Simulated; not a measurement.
# C2H9NOSi: a spread of methods and bases, part 2 of 2

Gaussian basis; the settings change from run to run. Earlier steps stand in the parts before.

### 7 r2SCANh/aug-cc-pVDZ

Options: a grid of angular degree 47, high accuracy.

File in.yaml:

```yaml
crystal:
  periodic: [false, false, false]
  atoms:
    - {symbol: C, position_ang: [-1.658546, 0.696496, -0.036158]}
    - {symbol: Si, position_ang: [-0.268290, -0.513969, -0.304894]}
    - {symbol: N, position_ang: [0.196094, -1.124349, 1.253581]}
    - {symbol: C, position_ang: [1.296586, 0.334354, -0.927976]}
    - {symbol: O, position_ang: [1.845261, 1.137287, 0.108945]}
    - {symbol: H, position_ang: [-1.322014, 1.527556, 0.588345]}
    - {symbol: H, position_ang: [-2.519131, 0.225397, 0.445366]}
    - {symbol: H, position_ang: [-1.996030, 1.107268, -0.990797]}
    - {symbol: H, position_ang: [-0.683676, -1.576426, -1.272600]}
    - {symbol: H, position_ang: [0.796449, -1.933107, 1.311103]}
    - {symbol: H, position_ang: [-0.497028, -1.161342, 1.984633]}
    - {symbol: H, position_ang: [2.030388, -0.402708, -1.289955]}
    - {symbol: H, position_ang: [1.078546, 0.990414, -1.776795]}
    - {symbol: H, position_ang: [1.688190, 0.663929, 0.936000]}
basis:
  gaussian: {orbitals: aug-cc-pVDZ, final_grid: {core_spheres: 20, valence_spheres: 16, degree: 47}}
hamiltonian: {xc: {name: r2SCANh}}
accuracy: high
output: {forces: true}
```

Command:

```sh
$ dft run in.yaml --threads 4 --pin off --events-out ev --progress --plain --max-ram 10444MiB
```

The program printed, shortened:

```text
Functional definition: r2SCANh
  name "r2SCANh"
  cite "Bursch, Neugebauer, Ehlert & Grimme, J. Chem. Phys. 156, 134105 (2022) doi:10.1063/5.0086040"
  cite "Furness, Kaplan, Ning, Perdew & Sun, J. Phys. Chem. Lett. 11, 8208 (2020) doi:10.1021/acs.jpclett.0c02405"
  cite "Furness, Kaplan, Ning, Perdew & Sun, J. Phys. Chem. Lett. 11, 9248 (2020) doi:10.1021/acs.jpclett.0c03077"
  parent r2scan
[...]
3978 factors; integrals over basis functions are off by at most 3.3e-9 eV
[...]
mean field -13632.76825568 eV, -500.9949927740 hartree, gradient 5.7e-8 eV, S^2 0.000000; 0 other end points of the search recorded, 0 dependent functions left out
[...]
reference -13632.76825975 eV, -500.9949929237 hartree; 25, 25 occupied and 175, 175 virtual orbitals, 3978 factors
Total energy: -13632.76825975 eV, -500.9949929237 hartree
[...]
Atom 4 at     1.845261     1.137287     0.108945 Å, force     0.150267     0.229754     0.167724 eV/Å
Atom 5 at    -1.322014     1.527556     0.588345 Å, force     0.033380     0.130732     0.103142 eV/Å
Atom 6 at    -2.519131     0.225397     0.445366 Å, force    -0.131219    -0.058287     0.075493 eV/Å
Atom 7 at    -1.996030     1.107268    -0.990797 Å, force    -0.056615     0.073188    -0.130260 eV/Å
Atom 8 at    -0.683676    -1.576426    -1.272600 Å, force    -0.039200    -0.114879    -0.099897 eV/Å
Atom 9 at     0.796449    -1.933107     1.311103 Å, force     0.056145    -0.119014     0.037211 eV/Å
Atom 10 at    -0.497028    -1.161342     1.984633 Å, force    -0.086927    -0.054813     0.108311 eV/Å
Atom 11 at     2.030388    -0.402708    -1.289955 Å, force     0.137746    -0.099727    -0.036467 eV/Å
Atom 12 at     1.078546     0.990414    -1.776795 Å, force    -0.007371     0.119388    -0.118358 eV/Å
Atom 13 at     1.688190     0.663929     0.936000 Å, force     0.004464    -0.021881     0.066035 eV/Å
Dipole moment:    -0.300149    -0.380781     0.161421 e Å
```

Run time: 19 s. Hardware: 4 threads of Arm Neoverse V1, shared host; peak memory 1.3 GiB.

Largest force 0.523 eV/Å, dipole 2.45 D.

### 8 revPBE0/aug-pcseg-2

This run has multiplicity 3, atoms shaken by 0.03 Å, D3(BJ) with three-body dispersion.

File in.yaml:

```yaml
crystal:
  periodic: [false, false, false]
  atoms:
    - {symbol: C, position_ang: [-1.661332, 0.767905, -0.026827]}
    - {symbol: Si, position_ang: [-0.267525, -0.511740, -0.327549]}
    - {symbol: N, position_ang: [0.197821, -1.108120, 1.222720]}
    - {symbol: C, position_ang: [1.262063, 0.270734, -0.965985]}
    - {symbol: O, position_ang: [1.789189, 1.208646, 0.128532]}
    - {symbol: H, position_ang: [-1.270314, 1.467875, 0.619020]}
    - {symbol: H, position_ang: [-2.530235, 0.218385, 0.438903]}
    - {symbol: H, position_ang: [-2.024805, 1.066372, -1.010766]}
    - {symbol: H, position_ang: [-0.666073, -1.596781, -1.223232]}
    - {symbol: H, position_ang: [0.792674, -1.937775, 1.317307]}
    - {symbol: H, position_ang: [-0.536804, -1.181190, 1.995797]}
    - {symbol: H, position_ang: [2.030774, -0.394470, -1.333972]}
    - {symbol: H, position_ang: [1.148801, 0.972874, -1.756898]}
    - {symbol: H, position_ang: [1.719104, 0.707664, 0.972506]}
basis:
  gaussian: {orbitals: aug-pcseg-2}
magnetization: {spin_polarized: true, initial_magnetization: 2}
hamiltonian: {xc: {name: revPBE0}, dispersion: d3bjatm}
output: {forces: true}
```

Launched as before.

The program printed, shortened:

```text
Functional definition: revPBE0
  name "revPBE0"
  cite "Zhang & Yang, Phys. Rev. Lett. 80, 890 (1998) doi:10.1103/PhysRevLett.80.890"
  cite "Adamo & Barone, J. Chem. Phys. 110, 6158 (1999) doi:10.1063/1.478522"
  cite "Perdew, Burke & Ernzerhof, Phys. Rev. Lett. 77, 3865 (1996) doi:10.1103/PhysRevLett.77.3865"
[...]
1684 factors; their error is unknown
[...]
mean field -13628.94616924 eV, -500.8545336881 hartree, gradient 2.2e-5 eV, S^2 2.005997; 4 other end points of the search recorded, 0 dependent functions left out
[...]
reference -13628.94626406 eV, -500.8545371725 hartree; 26, 24 occupied and 415, 417 virtual orbitals, 1684 factors
Total energy: -13629.58596059 eV, -500.8780455864 hartree
Atom 0 at    -1.661332     0.767905    -0.026827 Å, force    -1.035766    -3.862321    -1.233359 eV/Å
[...]
Atom 4 at     1.789189     1.208646     0.128532 Å, force    -0.692026    -1.883269    -0.493731 eV/Å
Atom 5 at    -1.270314     1.467875     0.619020 Å, force     0.486497     2.054153     1.128381 eV/Å
Atom 6 at    -2.530235     0.218385     0.438903 Å, force     0.885156     0.628188    -0.188366 eV/Å
Atom 7 at    -2.024805     1.066372    -1.010766 Å, force     0.210769     0.676864     0.147327 eV/Å
Atom 8 at    -0.666073    -1.596781    -1.223232 Å, force    -0.099274    -0.725040    -0.012953 eV/Å
Atom 9 at     0.792674    -1.937775     1.317307 Å, force     0.966279    -0.317809     0.121947 eV/Å
Atom 10 at    -0.536804    -1.181190     1.995797 Å, force     0.183947     0.457820     0.364876 eV/Å
Atom 11 at     2.030774    -0.394470    -1.333972 Å, force     0.330143    -0.511044     0.326811 eV/Å
Atom 12 at     1.148801     0.972874    -1.756898 Å, force    -0.654712     0.570096    -0.837592 eV/Å
Atom 13 at     1.719104     0.707664     0.972506 Å, force     0.344934     0.599213    -0.796068 eV/Å
Dipole moment:    -0.270650     0.202337    -0.699251 e Å
```

It took 1.8 min on 4 threads of Arm Neoverse V1, shared host; peak memory 3.3 GiB.

Largest force 4.185 eV/Å, dipole 3.73 D, ⟨S²⟩ 2.006.

### 9 BLYP/aug-cc-pVTZ

File in.yaml:

```yaml
crystal:
  periodic: [false, false, false]
  atoms:
    - {symbol: C, position_ang: [-1.658546, 0.696496, -0.036158]}
    - {symbol: Si, position_ang: [-0.268290, -0.513969, -0.304894]}
    - {symbol: N, position_ang: [0.196094, -1.124349, 1.253581]}
    - {symbol: C, position_ang: [1.296586, 0.334354, -0.927976]}
    - {symbol: O, position_ang: [1.845261, 1.137287, 0.108945]}
    - {symbol: H, position_ang: [-1.322014, 1.527556, 0.588345]}
    - {symbol: H, position_ang: [-2.519131, 0.225397, 0.445366]}
    - {symbol: H, position_ang: [-1.996030, 1.107268, -0.990797]}
    - {symbol: H, position_ang: [-0.683676, -1.576426, -1.272600]}
    - {symbol: H, position_ang: [0.796449, -1.933107, 1.311103]}
    - {symbol: H, position_ang: [-0.497028, -1.161342, 1.984633]}
    - {symbol: H, position_ang: [2.030388, -0.402708, -1.289955]}
    - {symbol: H, position_ang: [1.078546, 0.990414, -1.776795]}
    - {symbol: H, position_ang: [1.688190, 0.663929, 0.936000]}
basis:
  gaussian: {orbitals: aug-cc-pVTZ}
hamiltonian: {xc: {name: BLYP}}
output: {forces: true}
```

The command is unchanged.

The program printed, shortened:

```text
Functional definition: BLYP
  name "BLYP"
  cite "Becke, Phys. Rev. A 38, 3098 (1988) doi:10.1103/PhysRevA.38.3098"
  cite "Lee, Yang & Parr, Phys. Rev. B 37, 785 (1988) doi:10.1103/PhysRevB.37.785"
[...]
1728 factors; their error is unknown
[...]
mean field -13636.67141241 eV, -501.1384311381 hartree, gradient 3.6e-5 eV, S^2 0.000000; 0 other end points of the search recorded, 0 dependent functions left out
[...]
reference -13636.67188745 eV, -501.1384485956 hartree; 25, 25 occupied and 416, 416 virtual orbitals, 1728 factors
Total energy: -13636.67188745 eV, -501.1384485956 hartree
Atom 0 at    -1.658546     0.696496    -0.036158 Å, force    -0.197593     0.164438     0.025444 eV/Å
Atom 1 at    -0.268290    -0.513969    -0.304894 Å, force    -0.217906    -0.170457    -0.498222 eV/Å
Atom 2 at     0.196094    -1.124349     1.253581 Å, force     0.164908    -0.008935     0.316989 eV/Å
[...]
Atom 4 at     1.845261     1.137287     0.108945 Å, force     0.492683     0.778654     0.201962 eV/Å
Atom 5 at    -1.322014     1.527556     0.588345 Å, force    -0.001926     0.120062     0.082543 eV/Å
Atom 6 at    -2.519131     0.225397     0.445366 Å, force    -0.132569    -0.036440     0.064543 eV/Å
Atom 7 at    -1.996030     1.107268    -0.990797 Å, force    -0.068962     0.069531    -0.113701 eV/Å
Atom 8 at    -0.683676    -1.576426    -1.272600 Å, force    -0.034428    -0.092885    -0.079327 eV/Å
Atom 9 at     0.796449    -1.933107     1.311103 Å, force     0.199401    -0.277634     0.069624 eV/Å
Atom 10 at    -0.497028    -1.161342     1.984633 Å, force    -0.200769    -0.040666     0.279687 eV/Å
Atom 11 at     2.030388    -0.402708    -1.289955 Å, force     0.127968    -0.105947    -0.079598 eV/Å
Atom 12 at     1.078546     0.990414    -1.776795 Å, force    -0.003608     0.090222    -0.126226 eV/Å
Atom 13 at     1.688190     0.663929     0.936000 Å, force    -0.021033    -0.189959     0.513238 eV/Å
Dipole moment:    -0.294340    -0.375336     0.158911 e Å
```

Wall time 9 s (4 threads of Arm Neoverse V1, shared host); peak memory 0.91 GiB.

Largest force 0.943 eV/Å, dipole 2.41 D.

### 10 r2SCAN/6-31++G**

Set apart from the defaults: a grid of angular degree 23, D4 dispersion.

in.yaml: that of step 9 with these lines changed.

```diff
@@ -18,4 +18,3 @@
 basis:
-  gaussian: {orbitals: aug-cc-pVTZ}
-hamiltonian: {xc: {name: BLYP}}
-output: {forces: true}
+  gaussian: {orbitals: "6-31++G**", final_grid: {core_spheres: 8, valence_spheres: 7, degree: 23}}
+hamiltonian: {xc: {name: r2SCAN}, dispersion: d4}
```

Launched as before.

The program printed:

```text
Functional definition: r2SCAN
  name "r2SCAN"
  cite "Furness, Kaplan, Ning, Perdew & Sun, J. Phys. Chem. Lett. 11, 8208 (2020) doi:10.1021/acs.jpclett.0c02405"
  cite "Furness, Kaplan, Ning, Perdew & Sun, J. Phys. Chem. Lett. 11, 9248 (2020) doi:10.1021/acs.jpclett.0c03077"
  parent r2scan
  parameter k0 = 0.174
  parameter k1 = 0.065
  parameter a1 = 4.9479
  exchange = r2scan_x(k0 = k0, k1 = k1, a1 = a1)
  correlation = r2scan_c
1541 factors; their error is unknown
mean field evaluation 1: about -13612.6440 eV, gradient 9.6e1 eV
mean field evaluation 2: about -13580.5998 eV, gradient 1.5e2 eV
mean field evaluation 4: about -13632.2141 eV, gradient 1.1e1 eV
mean field evaluation 8: about -13632.4414 eV, gradient 3.3e-1 eV
mean field evaluation 16: about -13632.3701 eV, gradient 4.0e-4 eV
mean field -13632.37014577 eV, -500.9803625046 hartree, gradient 4.9e-5 eV, S^2 0.000000; 0 other end points of the search recorded, 0 dependent functions left out
reference -13632.37018334 eV, -500.9803638854 hartree; 25, 25 occupied and 128, 128 virtual orbitals, 1541 factors
Total energy: -13632.44284647 eV, -500.9830342062 hartree
```

Run time: 1.9 s. Hardware: 4 threads of Arm Neoverse V1, shared host.

### 11 All runs side by side

| level | charge | multiplicity | geometry | functions | energy (eV) | time |
| --- | --- | --- | --- | --- | --- | --- |
| PBE0-DH/aug-cc-pVTZ | 0 | 1 | relaxed | 441 | -13628.871 | 58 s |
| revPBE/STO-3G | -1 | 2 | relaxed | 38 | -13456.622 | 3 s |
| MP2/aug-cc-pVTZ | 0 | 1 | shaken | 441 | -13613.845 | 52 s |
| SVWN5/6-31G | 0 | 1 | relaxed | 67 | -13553.265 | 0.55 s |
| BCCD(T)/cc-pVDZ | 0 | 1 | relaxed | 119 | -13607.966 | 36 s |
| r2SCANh/aug-cc-pVDZ | 0 | 1 | relaxed | 200 | -13632.768 | 19 s |
| revPBE0/aug-pcseg-2 | 0 | 3 | shaken | 441 | -13629.586 | 1.8 min |
| BLYP/aug-cc-pVTZ | 0 | 1 | relaxed | 441 | -13636.672 | 9 s |
| r2SCAN/6-31++G** | 0 | 1 | relaxed | 153 | -13632.443 | 1.9 s |

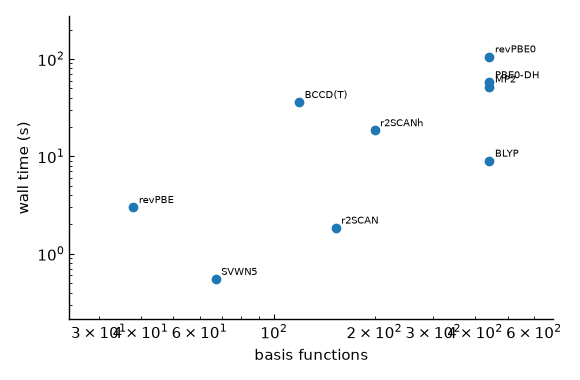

Wall time against the number of basis functions (shared host).

### 12 What came out

What follows sums up all 2 parts.

| quantity | value |
| --- | --- |
| runs | 9 |
| quickest | SVWN5/6-31G, 0.55 s |
| slowest | revPBE0/aug-pcseg-2, 1.8 min |
| spread of total energies, same state and geometry | 83.4 eV |
| dipole, same state and geometry | 2.41 to 2.51 D |

Run time spans a factor of 193, from SVWN5/6-31G to revPBE0/aug-pcseg-2. The jobs differ in tasks and options as well as level. The totals spread over 83 eV; they can't be compared across methods or bases. At the PBE0-D4/def2-TZVP geometry and in the same state, the sound runs without point charges leave forces up to 0.94 eV/Å (BLYP/aug-cc-pVTZ), against 2.7 eV/Å where the atoms were moved. At that geometry and state the dipole changes by 4 % between the lowest and highest value.
